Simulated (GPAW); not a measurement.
# Reflectivity of GaS

GaS, hexagonal, space group P6₃/mmc (No. 194); a = 3.585 Å and c = 15.500 Å. GPAW computed the response with LDA, with local fields in the random-phase approximation (RPA), on a mesh of 12 × 12 × 6 k-points, with Lorentzian lines of 0.20 eV full width, widened afterwards by a Gaussian of 0.51 eV to dampen the ripples of the k-mesh. The curve follows from the dielectric function for the field across the optic axis.

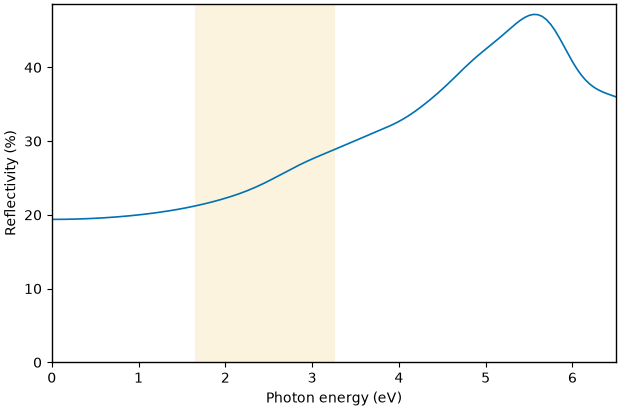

At normal incidence a surface in air reflects 20.0 % of light of 1.0 eV. In the range shown reflectivity peaks at 5.6 eV with 47 %. Visible light is shaded.

Small bumps, above all near the onset, can be left over from the k-mesh. Excitons are missing, so measured absorption is stronger near its onset. LDA as a rule gives too small a gap, so direct absorption probably starts at a higher energy in the real crystal.

Wall times in the study that this comes from, which may hold more runs than are used here (GPAW, LDA, GaS, 8 atoms, cutoff 450 eV), all on 1 thread of Arm Neoverse V1, shared host:

| run | k-mesh | local-field cutoff | wall time |
| --- | --- | --- | --- |
| SCF | 9×9×2 | – | 43 s |
| states at fixed density | 12×12×6 | – | 19 min |
| dielectric function | 12×12×6 | 60 eV | 66 s |

Each time is that of one step. Some steps read the files of earlier runs, which need not all be listed here.
